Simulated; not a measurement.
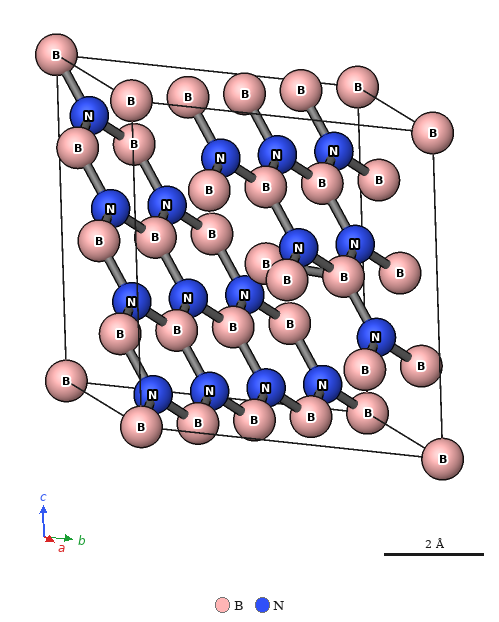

*The input geometry (ball-and-stick view of the cell of the calculation, seen slightly off an axis). An atom can appear more than once, as a periodic image.*

Run report: B$_{17}$N$_{16}$, geometry relaxation (part 1 of 3)

B$_{17}$N$_{16}$ (defect cell, 33 atoms in the cell), computed with DFT PBE+D3(BJ), scalar-relativistic, plane waves, PAW, spin-polarised.

The structure derives from a Materials Project entry. It belongs to a series of runs on one base structure; here: B interstitial, charge +0, atoms relaxed.

Input
```yaml
crystal:
  lattice:
    - [-5.0122276282, 2.8938109704, 3.2948837601]
    - [0.0, -5.7876219408, 3.29488376]
    - [5.0122276282, 2.8938109704, 3.2948837601]
  atoms:
    - { symbol: B, position: [0.2496975441, 0.7496975441, 0.9996975441] }
    - { symbol: B, position: [0.4996975441, 0.4996975441, 0.9996975441] }
    - { symbol: B, position: [0.7496975441, 0.2496975441, 0.9996975441] }
    - { symbol: B, position: [0.9996975441, 0.7496975441, 0.2496975441] }
    - { symbol: B, position: [0.9996975441, 0.9996975441, 0.9996975441] }
    - { symbol: B, position: [0.2496975441, 0.4996975441, 0.2496975441] }
    - { symbol: B, position: [0.4996975441, 0.2496975441, 0.2496975441] }
    - { symbol: B, position: [0.7496975441, 0.7496975441, 0.4996975441] }
    - { symbol: B, position: [0.7496975441, 0.9996975441, 0.2496975441] }
    - { symbol: B, position: [0.9996975441, 0.4996975441, 0.4996975441] }
    - { symbol: B, position: [0.2496975441, 0.2496975441, 0.4996975441] }
    - { symbol: B, position: [0.4996975441, 0.7496975441, 0.7496975441] }
    - { symbol: B, position: [0.4996975441, 0.9996975441, 0.4996975441] }
    - { symbol: B, position: [0.7496975441, 0.4996975441, 0.7496975441] }
    - { symbol: B, position: [0.9996975441, 0.2496975441, 0.7496975441] }
    - { symbol: B, position: [0.2496975441, 0.9996975441, 0.7496975441] }
    - { symbol: "N", position: [0.5827354559, 0.0827354559, 0.3327354559] }
    - { symbol: "N", position: [0.8327354559, 0.8327354559, 0.3327354559] }
    - { symbol: "N", position: [0.0827354559, 0.5827354559, 0.3327354559] }
    - { symbol: "N", position: [0.3327354559, 0.0827354559, 0.5827354559] }
    - { symbol: "N", position: [0.3327354559, 0.3327354559, 0.3327354559] }
    - { symbol: "N", position: [0.5827354559, 0.8327354559, 0.5827354559] }
    - { symbol: "N", position: [0.8327354559, 0.5827354559, 0.5827354559] }
    - { symbol: "N", position: [0.0827354559, 0.0827354559, 0.8327354559] }
    - { symbol: "N", position: [0.0827354559, 0.3327354559, 0.5827354559] }
    - { symbol: "N", position: [0.3327354559, 0.8327354559, 0.8327354559] }
    - { symbol: "N", position: [0.5827354559, 0.5827354559, 0.8327354559] }
    - { symbol: "N", position: [0.8327354559, 0.0827354559, 0.0827354559] }
    - { symbol: "N", position: [0.8327354559, 0.3327354559, 0.8327354559] }
    - { symbol: "N", position: [0.0827354559, 0.8327354559, 0.0827354559] }
    - { symbol: "N", position: [0.3327354559, 0.5827354559, 0.0827354559] }
    - { symbol: "N", position: [0.5827354559, 0.3327354559, 0.0827354559] }
    - { symbol: B, position: [0.5022949603, 0.55329194, 0.4846923294], spin: 1.0 }
basis:
  ecutwfc: 420
  xc_grid: 2
kpoints:
  mp_grid: { grid: [2, 2, 2], shift: [0.5, 0.5, 0.5] }
hamiltonian:
  xc: pbe
  dispersion: d3bj
scf:
  occupations: { method: gaussian, width: 0.02 }
output:
  forces: true
  stress: false
  eigenvalues: true
  populations: true
magnetization:
  spin_polarized: true
relax:
  adjacent_minimum: "off"
  f_tol: 0.02
  max_steps: 60
```

Run on 4 threads of Intel Xeon (Granite Rapids), 12 GiB of memory available, shared host.

Launch command:
```bash
dft run input.yaml --threads 4 --pin off --max-ram 10240MiB --backend cpu --events-out ev --progress --plain --runs-dir out
```

What the program printed
```
Engine: dft, x86_64-unknown-linux-gnu
Pseudopotentials: kind: paw
Pseudopotential: B, paw, valence charge 3, recommended cutoff 420 eV (normal), B.paw
Pseudopotential: N, paw, valence charge 5, recommended cutoff 420 eV (normal), N.paw
Functional definition: PBE
  parameter kappa = 0.804
  parameter beta = 0.06672455060314922
  exchange = pbe_x(kappa = kappa, mu = beta*pi^2/3)
  correlation = pbe_c(beta = beta)
Crystal: 33 atoms, lattice volume = 286.743 Å³
Basis set: ecut = 420 eV, 5603 PW (Γ), exchange–correlation on 90×90×90 points (8 copies of the dense FFT grid, shifted against one another)
Bands: 99, of which v1, the nominal top of the filled ones, is band 66 counted from 1 (65 counted from 0)
Symmetry: 1 space group operations
Space group: P1 (ITA 1), of the structure as read, at distance tolerance 6.6e-5 Å
Magnetic group: BNS 1.1 (UNI 1), of the structure as read, at distance tolerance 6.6e-5 Å
k-points: 4 of 8 (time reversal used)
Non-local potential: B, projectors of the file, l = 0: 2, l = 1: 2, l = 2: 1
Non-local potential: N, projectors of the file, l = 0: 2, l = 1: 2, l = 2: 1
PAW form: soft (Blöchl's): semilocal exchange-correlation on the pseudo side does not see the compensation charge
PAW one-centre angular grid: B, 110 points (default); XC on 64 Gauss nodes
PAW one-centre angular grid: N, 110 points (default); XC on 64 Gauss nodes
Initial density: superposition of atomic densities (chi_scale 0.1, normalization cell, long waves kept (reshape's long-wave potential 0.13 eV rms))
Starting moments: Σ|m| = 1 μB on 1 of 33 sites
Initial wavefunctions: pseudopotential atomic-orbital guess
Functional: x = pbe(κ = 0.804, μ = 0.2195149727645171), c = pbe(β = 0.06672455060314922)
SCF iter   1: F=—  HF=-8850.238603 eV  |F-HF|=—  |Δ(HF+E_count)|=         —  Δρ=7.22e-2 (↑7.22e-2 ↓7.12e-2)  dr2=5.77e1  dr2_m=9.05e-2  M=1.000 μB ∫|m|=1.033 μB  β_m=0.30  ethr=3.10e-3  ⟨swp⟩=6.0  Hψ=3582  notcnv=0  defer=39
preconditioner: auto → Resta (q_TF=auto, 2.394 Å⁻¹)  ε∞=3.3  [insulator: Δε(μ)=0.494 eV  Ē_g=16.647 eV  σ=0.020 eV  W_gap=1.00  n_scr=74 (ndim 8)  ℏωp=25.1 eV  f_vac=0.000  D(μ)=0.00/eV (n_scr^D=0)  ε∞_Penn≈3.3]
spin=Collinear: Resta preconditioning applied to the charge; magnetization (m = ρ↑ − ρ↓) channel mixes plain (no charge-response kernel on spin).
SCF iter   2: F=—  HF=-8837.024331 eV  |F-HF|=—  |Δ(HF+E_count)|=    1.32e1  Δρ=4.18e-2 (↑4.18e-2 ↓4.13e-2)  dr2=1.91e1  dr2_m=4.94e-2  M=1.000 μB ∫|m|=1.040 μB  β_m=0.30  ethr=3.10e-3  ⟨swp⟩=3.0  Hψ=1540  notcnv=0  defer=213
SCF iter   3: F=—  HF=-8831.129213 eV  |F-HF|=—  |Δ(HF+E_count)|=    5.90e0  Δρ=1.97e-2 (↑1.93e-2 ↓1.97e-2)  dr2=2.99e0  dr2_m=2.47e-2  M=1.000 μB ∫|m|=1.062 μB  β_m=0.30  ethr=3.10e-3  ⟨swp⟩=3.0  Hψ=1209  notcnv=0  defer=213
SCF iter   4: F=—  HF=-8830.189987 eV  |F-HF|=—  |Δ(HF+E_count)|=   9.39e-1  Δρ=4.04e-3 (↑4.04e-3 ↓3.79e-3)  dr2=9.31e-2  dr2_m=1.47e-2  M=1.000 μB ∫|m|=1.076 μB  β_m=0.30  ethr=2.28e-3  ⟨swp⟩=3.1  Hψ=1492  notcnv=0  defer=213
SCF iter   5: F=—  HF=-8830.221840 eV  |F-HF|=—  |Δ(HF+E_count)|=   3.19e-2  Δρ=3.06e-3 (↑3.06e-3 ↓2.96e-3)  dr2=4.17e-2  dr2_m=9.31e-3  M=1.000 μB ∫|m|=1.091 μB  β_m=0.30  ethr=7.11e-5  ⟨swp⟩=2.0  Hψ=638  notcnv=0  defer=213
SCF iter   6: F=—  HF=-8830.257615 eV  |F-HF|=—  |Δ(HF+E_count)|=   3.58e-2  Δρ=1.81e-3 (↑1.71e-3 ↓1.81e-3)  dr2=5.72e-3  dr2_m=6.32e-3  M=1.000 μB ∫|m|=1.108 μB  β_m=0.30  ethr=3.18e-5  ⟨swp⟩=2.6  Hψ=994  notcnv=0  defer=213
SCF iter   7: F=—  HF=-8830.269802 eV  |F-HF|=—  |Δ(HF+E_count)|=   1.22e-2  Δρ=1.39e-3 (↑1.33e-3 ↓1.39e-3)  dr2=1.09e-3  dr2_m=4.53e-3  M=1.000 μB ∫|m|=1.128 μB  β_m=0.30  ethr=4.36e-6  ⟨swp⟩=2.0  Hψ=1224  notcnv=0  defer=213
SCF iter   8: F=—  HF=-8830.275308 eV  |F-HF|=—  |Δ(HF+E_count)|=   5.51e-3  Δρ=1.20e-3 (↑1.15e-3 ↓1.20e-3)  dr2=2.73e-4  dr2_m=3.55e-3  M=1.000 μB ∫|m|=1.152 μB  β_m=0.30  ethr=8.33e-7  ⟨swp⟩=2.0  Hψ=1121  notcnv=0  defer=213
Mixer restart at iter 8: flushing history
spin-set hold released at iteration 8 (site moments contracting): the magnetisation degrees of freedom join the quasi-Newton model from the next iteration; the mixer history was flushed
SCF iter   9: F=—  HF=-8830.279163 eV  |F-HF|=—  |Δ(HF+E_count)|=   3.86e-3  Δρ=1.15e-3 (↑1.05e-3 ↓1.15e-3)  dr2=2.57e-4  dr2_m=3.10e-3  M=1.000 μB ∫|m|=1.178 μB  β_m=0.53  ethr=2.09e-7  ⟨swp⟩=2.8  Hψ=1121  notcnv=0  defer=213
SCF iter  10: F=—  HF=-8830.291066 eV  |F-HF|=—  |Δ(HF+E_count)|=   1.19e-2  Δρ=1.16e-3 (↑1.09e-3 ↓1.16e-3)  dr2=3.86e-4  dr2_m=3.22e-3  M=1.000 μB ∫|m|=1.288 μB  β_m=0.82  ethr=1.96e-7  ⟨swp⟩=3.4  Hψ=1496  notcnv=0  defer=213
SCF iter  11: F=—  HF=-8830.298015 eV  |F-HF|=—  |Δ(HF+E_count)|=   6.95e-3  Δρ=1.22e-3 (↑1.14e-3 ↓1.22e-3)  dr2=6.73e-4  dr2_m=3.54e-3  M=1.000 μB ∫|m|=1.358 μB  β_m=0.36  ethr=1.96e-7  ⟨swp⟩=3.0  Hψ=1294  notcnv=0  defer=213
SCF iter  12: F=-8830.313776 eV  HF=-8830.308346 eV  |F-HF|=5.43e-3  |Δ(HF+E_count)|=   1.03e-2  Δρ=1.17e-3 (↑1.15e-3 ↓1.17e-3)  dr2=8.28e-4  dr2_m=3.34e-3  M=1.000 μB ∫|m|=1.452 μB  β_m=0.12  ethr=1.96e-7  ⟨swp⟩=3.0  Hψ=1534  notcnv=0  defer=213
SCF iter  13: F=-8830.317845 eV  HF=-8830.312898 eV  |F-HF|=4.95e-3  |Δ(HF+E_count)|=   4.55e-3  Δρ=1.07e-3 (↑1.01e-3 ↓1.07e-3)  dr2=2.61e-4  dr2_m=2.77e-3  M=1.000 μB ∫|m|=1.490 μB  β_m=0.20  ethr=1.96e-7  ⟨swp⟩=3.0  Hψ=1294  notcnv=0  defer=213
SCF iter  14: F=-8830.326507 eV  HF=-8830.324452 eV  |F-HF|=2.06e-3  |Δ(HF+E_count)|=   1.16e-2  Δρ=6.89e-4 (↑6.89e-4 ↓6.60e-4)  dr2=2.25e-4  dr2_m=1.14e-3  M=1.000 μB ∫|m|=1.606 μB  β_m=0.83  ethr=1.96e-7  ⟨swp⟩=4.5  Hψ=1582  notcnv=0  defer=213
SCF iter  15: F=-8830.315918 eV  HF=-8830.300225 eV  |F-HF|=1.57e-2  |Δ(HF+E_count)|=   2.42e-2  Δρ=1.88e-3 (↑1.69e-3 ↓1.88e-3)  dr2=1.34e-3  dr2_m=8.14e-3  M=1.000 μB ∫|m|=1.861 μB  β_m=0.83  ethr=1.72e-7  ⟨swp⟩=4.4  Hψ=2471  notcnv=0  defer=213  recentre
SCF iter  16: F=-8830.327395 eV  HF=-8830.326427 eV  |F-HF|=9.68e-4  |Δ(HF+E_count)|=   2.62e-2  Δρ=5.73e-4 (↑5.20e-4 ↓5.73e-4)  dr2=3.85e-4  dr2_m=7.17e-4  M=1.000 μB ∫|m|=1.626 μB  β_m=0.67  ethr=1.72e-7  ⟨swp⟩=5.0  Hψ=2232  notcnv=0  defer=213
SCF iter  17: F=-8830.328703 eV  HF=-8830.328355 eV  |F-HF|=3.48e-4  |Δ(HF+E_count)|=   1.93e-3  Δρ=3.27e-4 (↑2.95e-4 ↓3.27e-4)  dr2=1.01e-4  dr2_m=2.37e-4  M=1.000 μB ∫|m|=1.659 μB  β_m=0.84  ethr=1.72e-7  ⟨swp⟩=3.0  Hψ=1330  notcnv=0  defer=213
SCF iter  18: F=-8830.329190 eV  HF=-8830.329150 eV  |F-HF|=3.92e-5  |Δ(HF+E_count)|=   7.95e-4  Δρ=1.22e-4 (↑8.42e-5 ↓1.22e-4)  dr2=1.42e-5  dr2_m=2.69e-5  M=1.000 μB ∫|m|=1.707 μB  β_m=0.92  ethr=7.72e-8  ⟨swp⟩=3.5  Hψ=1539  notcnv=0  defer=213
SCF iter  19: F=-8830.329248 eV  HF=-8830.329245 eV  |F-HF|=2.52e-6  |Δ(HF+E_count)|=   9.48e-5  Δρ=2.76e-5 (↑2.51e-5 ↓2.76e-5)  dr2=1.11e-6  dr2_m=1.58e-6  M=1.000 μB ∫|m|=1.696 μB  β_m=0.96  ethr=7.63e-9  ⟨swp⟩=19.5  Hψ=5785  notcnv=0
SCF iter  20: F=-8830.329253 eV  HF=-8830.329253 eV  |F-HF|=1.07e-7  |Δ(HF+E_count)|=   8.05e-6  Δρ=2.91e-5 (↑1.53e-5 ↓2.91e-5)  dr2=2.37e-6  dr2_m=1.00e-6  M=1.000 μB ∫|m|=1.697 μB  β_m=0.98  ethr=8.45e-10  ⟨swp⟩=6.0  Hψ=2886  notcnv=0
SCF iter  21: F=-8830.329256 eV  HF=-8830.329256 eV  |F-HF|=9.48e-8  |Δ(HF+E_count)|=   3.10e-6  Δρ=1.46e-5 (↑1.46e-5 ↓1.18e-5)  dr2=6.31e-7  dr2_m=3.12e-7  M=1.000 μB ∫|m|=1.694 μB  β_m=0.88  ethr=8.45e-10  ⟨swp⟩=6.4  Hψ=3043  notcnv=0
SCF iter  22: F=-8830.329258 eV  HF=-8830.329257 eV  |F-HF|=3.03e-8  |Δ(HF+E_count)|=   1.21e-6  Δρ=4.23e-6 (↑4.23e-6 ↓3.18e-6)  dr2=3.76e-8  dr2_m=2.79e-8  M=1.000 μB ∫|m|=1.695 μB  ethr=4.82e-10  ⟨swp⟩=5.9  Hψ=2452  notcnv=0
at 1 of the mixer's solves, the last at iteration 11, it left a direction of its history that read negative out of its fit and stepped the other way along it
SCF 1 converged in 22 iterations: F = -8830.329258 eV  dr2 = 3.76e-8
  greatest PAW one-centre occupation: 0.806 electrons in one spin orbital (limit 2), on the N atom at site 22 (counted from 0), in its partial waves of l = 0
relax step   1: F+E_penalty+E_count = -8830.32925753 eV  Δ(F+E_penalty+E_count) = +0.000e0 eV  max|allowed force component| = 2.627e0 eV/Å  Δτ_max = 0.0000 Å  (22 SCF iters, dr2 threshold 1.00e-5 eV, accepted)
Initial density: handed on by an earlier stage of this run
Starting moments: Σ|m| = 1 μB on 1 of 33 sites; this step starts from the density that it was given
Initial wavefunctions: those handed on with the density
iter 1 solved again at ethr=8.87e-4 eV; its pass at ethr=3.10e-3 eV (dr2=1.16e0 eV) is discarded
SCF iter   1: F=—  HF=-8831.802039 eV  |F-HF|=—  |Δ(HF+E_count)|=         —  Δρ=1.12e-2 (↑1.12e-2 ↓1.10e-2)  dr2=1.18e0  dr2_m=3.13e-2  M=1.000 μB ∫|m|=1.388 μB  β_m=0.30  ethr=8.87e-4  ⟨swp⟩=1.0  Hψ=2969  notcnv=0  defer=211
preconditioner: auto → Resta (q_TF=auto, 2.394 Å⁻¹)  ε∞=3.6  [insulator: Δε(μ)=0.741 eV  Ē_g=15.611 eV  σ=0.020 eV  W_gap=1.00  n_scr=74 (ndim 8)  ℏωp=25.1 eV  f_vac=0.008  D(μ)=0.00/eV (n_scr^D=0)  ε∞_Penn≈3.6]
spin=Collinear: Resta preconditioning applied to the charge; magnetization (m = ρ↑ − ρ↓) channel mixes plain (no charge-response kernel on spin).
SCF iter   2: F=—  HF=-8831.620087 eV  |F-HF|=—  |Δ(HF+E_count)|=   1.82e-1  Δρ=7.68e-3 (↑7.68e-3 ↓7.45e-3)  dr2=4.73e-1  dr2_m=1.72e-2  M=1.000 μB ∫|m|=1.377 μB  β_m=0.57  ethr=8.87e-4  ⟨swp⟩=2.0  Hψ=643  notcnv=0  defer=211
SCF iter   3: F=—  HF=-8831.532965 eV  |F-HF|=—  |Δ(HF+E_count)|=   8.71e-2  Δρ=1.71e-3 (↑1.62e-3 ↓1.71e-3)  dr2=1.56e-2  dr2_m=2.49e-3  M=1.000 μB ∫|m|=1.316 μB  β_m=0.59  ethr=3.61e-4  ⟨swp⟩=3.0  Hψ=1075  notcnv=0  defer=212
SCF iter   4: F=—  HF=-8831.537119 eV  |F-HF|=—  |Δ(HF+E_count)|=   4.15e-3  Δρ=8.69e-4 (↑8.49e-4 ↓8.69e-4)  dr2=2.08e-3  dr2_m=1.31e-3  M=1.000 μB ∫|m|=1.285 μB  β_m=0.77  ethr=1.19e-5  ⟨swp⟩=2.1  Hψ=1244  notcnv=0  defer=212
SCF iter   5: F=—  HF=-8831.542260 eV  |F-HF|=—  |Δ(HF+E_count)|=   5.14e-3  Δρ=5.86e-4 (↑4.44e-4 ↓5.86e-4)  dr2=3.87e-4  dr2_m=6.45e-4  M=1.000 μB ∫|m|=1.236 μB  β_m=0.89  ethr=1.59e-6  ⟨swp⟩=2.1  Hψ=1289  notcnv=0  defer=212
SCF iter   6: F=—  HF=-8831.545423 eV  |F-HF|=—  |Δ(HF+E_count)|=   3.16e-3  Δρ=4.20e-4 (↑4.20e-4 ↓3.05e-4)  dr2=2.77e-4  dr2_m=2.89e-4  M=1.000 μB ∫|m|=1.188 μB  β_m=0.94  ethr=2.95e-7  ⟨swp⟩=3.0  Hψ=1232  notcnv=0  defer=212
SCF iter   7: F=—  HF=-8831.547112 eV  |F-HF|=—  |Δ(HF+E_count)|=   1.69e-3  Δρ=3.13e-4 (↑1.80e-4 ↓3.13e-4)  dr2=2.16e-4  dr2_m=1.27e-4  M=1.000 μB ∫|m|=1.149 μB  β_m=0.97  ethr=2.11e-7  ⟨swp⟩=3.0  Hψ=1219  notcnv=0  defer=212
SCF iter   8: F=—  HF=-8831.548293 eV  |F-HF|=—  |Δ(HF+E_count)|=   1.18e-3  Δρ=1.39e-4 (↑1.39e-4 ↓1.05e-4)  dr2=6.71e-5  dr2_m=2.57e-5  M=1.000 μB ∫|m|=1.106 μB  β_m=0.99  ethr=1.65e-7  ⟨swp⟩=3.0  Hψ=1473  notcnv=0  defer=212
SCF iter   9: F=—  HF=-8831.548622 eV  |F-HF|=—  |Δ(HF+E_count)|=   3.29e-4  Δρ=7.23e-5 (↑6.24e-5 ↓7.23e-5)  dr2=3.54e-5  dr2_m=3.52e-6  M=1.000 μB ∫|m|=1.083 μB  β_m=0.89  ethr=5.12e-8  ⟨swp⟩=16.6  Hψ=5437  notcnv=0
iter 10 did not close the SCF: its close was put off for a magnetic moment that had not settled (scf_convergence_deferred on its scf_iter line)
SCF iter  10: F=-8831.548660 eV  HF=-8831.548661 eV  |F-HF|=9.21e-7  |Δ(HF+E_count)|=   3.92e-5  Δρ=2.83e-5 (↑2.83e-5 ↓2.36e-5)  dr2=4.56e-6  dr2_m=7.91e-7  M=1.000 μB ∫|m|=1.076 μB  β_m=0.87  ethr=2.70e-8  ⟨swp⟩=5.1  Hψ=3273  notcnv=0
SCF iter  11: F=-8831.548672 eV  HF=-8831.548672 eV  |F-HF|=1.54e-8  |Δ(HF+E_count)|=   1.03e-5  Δρ=8.19e-6 (↑6.89e-6 ↓8.19e-6)  dr2=3.95e-7  dr2_m=6.11e-8  M=1.000 μB ∫|m|=1.071 μB  ethr=3.48e-9  ⟨swp⟩=3.8  Hψ=3081  notcnv=0
WARN: dispersion: an atom stands within reach of a switch of its C6 between two reference coordination numbers of its element: through that C6 alone, e_disp changes by 0.025 eV or more while the distances to its neighbours run over a stretch of 0.05 Å that contains this geometry (sites counted from 0 in the run's list of atoms or, in a supercell that it derives, in that cell's: here a list of 33) — site 32 (B): coordination number 2.978 (about 2.44 to 3.51 with every neighbour 0.05 Å farther or nearer), switch near 2.428 between the references 2.913 (weight 0.99) and 1.944 (weight 0.01), e_disp changing by some 0.04 eV. This is how the published method behaves, and the energy and the forces stay consistent. Where you compare this geometry's total energy with another's, compare their components.e_disp too, and, where the geometries are yours to choose, keep both on one side of the switch, which a site's coordination number tells: a relaxation that ends in reach of it can search the other side under relax.adjacent_minimum: search, except where no move that the cell, the constraints and the symmetry allow carries the atom there
SCF 2 converged in 11 iterations: F = -8831.548672 eV  dr2 = 3.95e-7
  greatest PAW one-centre occupation: 0.803 electrons in one spin orbital (limit 2), on the N atom at site 20 (counted from 0), in its partial waves of l = 0
relax step   2: F+E_penalty+E_count = -8831.54867153 eV  Δ(F+E_penalty+E_count) = -1.219e0 eV  max|allowed force component| = 1.844e0 eV/Å  Δτ_max = 0.1920 Å  (11 SCF iters, dr2 threshold 1.00e-4 eV, accepted)
[... from here on the SCF iterations and repeated set-up lines of each step are left out, up to the last step ...]
SCF 3 converged in 8 iterations: F = -8832.020178 eV  dr2 = 5.52e-7
relax step   3: F+E_penalty+E_count = -8832.02017763 eV  Δ(F+E_penalty+E_count) = -4.715e-1 eV  max|allowed force component| = 8.999e-1 eV/Å  Δτ_max = 0.1919 Å  (8 SCF iters, dr2 threshold 1.00e-4 eV, accepted)
SCF 4 converged in 6 iterations: F = -8832.119808 eV  dr2 = 4.83e-6
relax step   4: F+E_penalty+E_count = -8832.11980756 eV  Δ(F+E_penalty+E_count) = -9.963e-2 eV  max|allowed force component| = 4.777e-1 eV/Å  Δτ_max = 0.0961 Å  (6 SCF iters, dr2 threshold 1.00e-4 eV, accepted)
SCF 5 converged in 6 iterations: F = -8832.180946 eV  dr2 = 4.92e-6
relax step   5: F+E_penalty+E_count = -8832.18094578 eV  Δ(F+E_penalty+E_count) = -6.114e-2 eV  max|allowed force component| = 3.824e-1 eV/Å  Δτ_max = 0.0757 Å  (6 SCF iters, dr2 threshold 5.44e-5 eV, accepted)
SCF 6 converged in 7 iterations: F = -8832.291941 eV  dr2 = 1.86e-6
```

Time and hardware: the PBE+D3(BJ) relaxation behind this (33 atoms in its input) took 2.2 min of wall time on 4 threads of Intel Xeon 6975P-C (Granite Rapids). The machine was shared, and the program was a development build.
